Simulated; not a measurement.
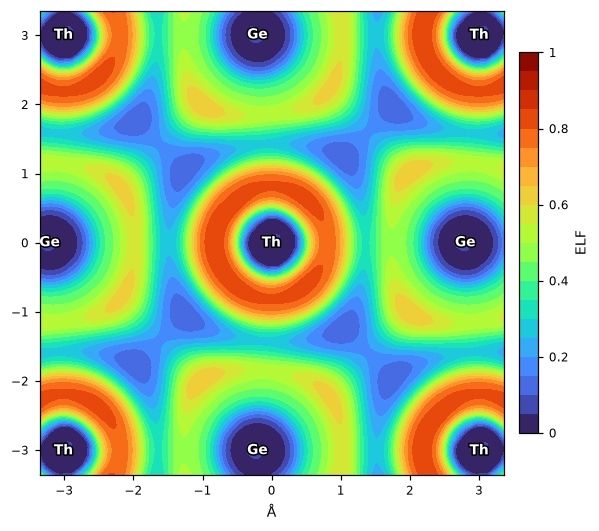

*ThGe. Electron localisation function on the (11̄0) plane of the conventional cell.*

Space group I4mm; not relaxed (largest force 1.2 eV/Å).

Method: DFT PBEsol, scalar-relativistic, plane waves, PAW.

Core electrons are frozen (PAW), so the fields are smoothed inside the atomic spheres.

Q: Describe what can be read from this map.

A:
- The plane passes through Th and Ge nuclei.
- Th–Ge (2.80 Å): the ELF is about 0.35 at the midpoint.
- Th–Ge (3.01 Å): the ELF peaks at about 0.55 in the valence shell of Ge, 1.2 Å from its nucleus, and drops to about 0.30 between the two atoms (no localised pair shows between them).
- Th–Ge (3.21 Å): the ELF peaks at about 0.60 in the valence shell of Ge, 1.2 Å from its nucleus, and drops to about 0.25 between the two atoms: no localised pair shows between them.
- The features right at Th lie inside the PAW spheres, where the map follows smoothed inner orbitals and isn't to be read closely.

Q: Does the calculation give a band gap?

A: It is a metal.

Cost: a run of the PBEsol single point behind this (2 atoms in its input) needed 14 s of wall time on 2 threads of Arm Neoverse V1, with a peak memory of 0.54 GiB. The host was shared, and the program was a development build.
